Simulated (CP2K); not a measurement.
**C: density, localisation and related maps**

Input file:

```
&GLOBAL
  PROJECT c_scf
  RUN_TYPE ENERGY_FORCE
  PRINT_LEVEL LOW
&END GLOBAL
&FORCE_EVAL
  METHOD QS
  STRESS_TENSOR ANALYTICAL
  &DFT
    BASIS_SET_FILE_NAME BASIS_MOLOPT_UZH
    POTENTIAL_FILE_NAME POTENTIAL_UZH
    &MGRID
      CUTOFF 450
      REL_CUTOFF 60
      NGRIDS 4
    &END MGRID
    &QS
      METHOD GPW
      EPS_DEFAULT 1.0E-10
    &END QS
    &KPOINTS
      SCHEME MONKHORST-PACK 13 13 13
      GAMMA_CENTERED T
      SYMMETRY T
      SYMMETRY_BACKEND SPGLIB
    &END KPOINTS
    &SCF
      SCF_GUESS ATOMIC
      EPS_SCF 1.0E-6
      MAX_SCF 100
      ADDED_MOS 10
      CHOLESKY OFF
      EPS_EIGVAL 1.0E-7
      &DIAGONALIZATION ON
        ALGORITHM STANDARD
      &END DIAGONALIZATION
      &MIXING ON
        METHOD BROYDEN_MIXING
        ALPHA 0.4
        BETA 1.5
        NBUFFER 8
      &END MIXING
      &SMEAR ON
        METHOD FERMI_DIRAC
        ELECTRONIC_TEMPERATURE 580.23
      &END SMEAR
    &END SCF
    &XC
      &XC_FUNCTIONAL PBE
      &END XC_FUNCTIONAL
    &END XC
    &PRINT
      &KPOINTS ON
      &END KPOINTS
      &MULLIKEN ON
      &END MULLIKEN
      &MO ON
        ENERGIES T
        OCCUPATION_NUMBERS T
        &EACH
          QS_SCF 0
        &END EACH
        ADD_LAST NUMERIC
      &END MO
      &LOWDIN ON
      &END LOWDIN
      &HIRSHFELD ON
        SHAPE_FUNCTION DENSITY
      &END HIRSHFELD
      &E_DENSITY_CUBE ON
        STRIDE 1
      &END E_DENSITY_CUBE
      &V_HARTREE_CUBE ON
        STRIDE 1
      &END V_HARTREE_CUBE
      &ELF_CUBE ON
        STRIDE 1
      &END ELF_CUBE
    &END PRINT
  &END DFT
  &SUBSYS
    &CELL
      A 2.5220660407 0.0000000000 0.0000000000
      B 1.2610330204 2.1841732613 0.0000000000
      C 1.2610330204 0.7280577538 2.0592582991
      PERIODIC XYZ
    &END CELL
    &COORD
      C   3.7830990611 2.1841732613 1.5444437243
      C   2.5220660407 1.4561155075 1.0296291496
    &END COORD
    &KIND C
      BASIS_SET TZVP-MOLOPT-PBE-GTH-q4
      POTENTIAL GTH-PBE-q4
    &END KIND
    &PRINT
      &ATOMIC_COORDINATES ON
      &END ATOMIC_COORDINATES
      &CELL ON
      &END CELL
    &END PRINT
  &END SUBSYS
  &PRINT
    &FORCES ON
    &END FORCES
    &STRESS_TENSOR ON
    &END STRESS_TENSOR
  &END PRINT
&END FORCE_EVAL
```

Command:

```sh
OMP_NUM_THREADS=1 cp2k.psmp -i c_scf.inp -o c_scf.out
```

Below, planes, directions and counts refer to the conventional cell (a = 3.57 Å, b = 3.57 Å, c = 3.57 Å, α = 90.00°, β = 90.00°, γ = 90.00°).

Space group Fd-3m; computed pressure about 4 GPa in this cell.

These are results of Kohn-Sham DFT of a periodic cell, PBE, GTH-PBE with UZH-TZVP basis (CP2K 2026.2), not measurements.

In a pseudopotential calculation such maps are meaningful between the atoms, not at the nuclei.

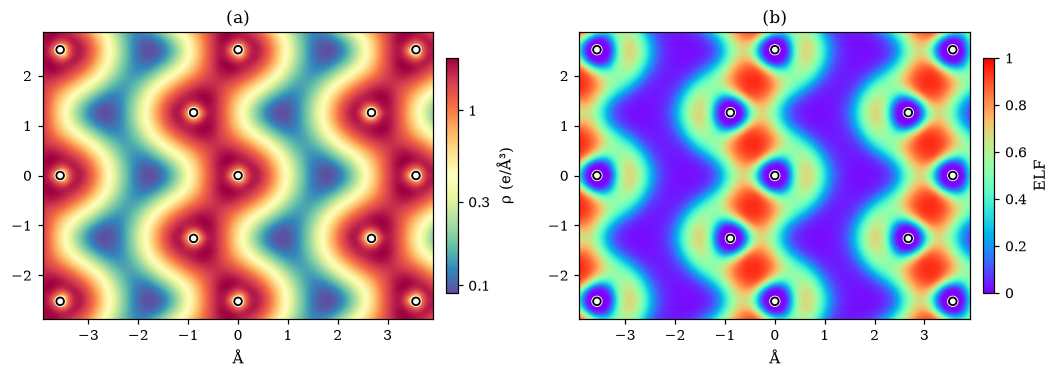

Figure 1. (a) valence pseudo-density; (b) electron localisation function on the (110) plane of the conventional cell. Circles mark the nuclei in the plane (C).

Interpret the plot.

- Atoms in the plane: C.
- C–C (1.54 Å): ρ is about 1.6 e/Å³ halfway; the ELF peaks at about 0.95 between the atoms: a shared electron pair.
- Between the atoms the lowest density in this plane is 0.09 e/Å³.

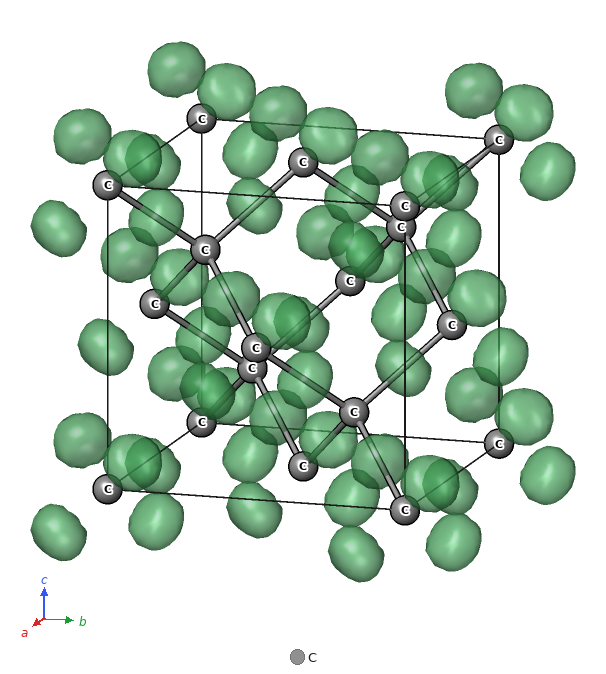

Figure 2. Isosurface of the ELF at 0.85 (green), seen slightly off an axis. Core shells and regions of very low density are left out. Sticks mark near contacts.

Identify the bonds, lone pairs and shells in this picture.

The ELF exceeds this value in 16 regions between bonded C–C atoms (shared pairs), counted in one cell of 8 atoms. Any copies at cell faces, edges or corners count once.

Metal or insulator at this level of theory?

It is gapped, with a Kohn–Sham gap of 4.5 eV on the k-point mesh (the band edges may lie off the mesh, which would make the gap smaller).

Run time: the PBE single point behind this (2 atoms in its input) took 75 s (wall time) on one thread of Arm Neoverse V1. The host was shared with other jobs, which can slow a run.
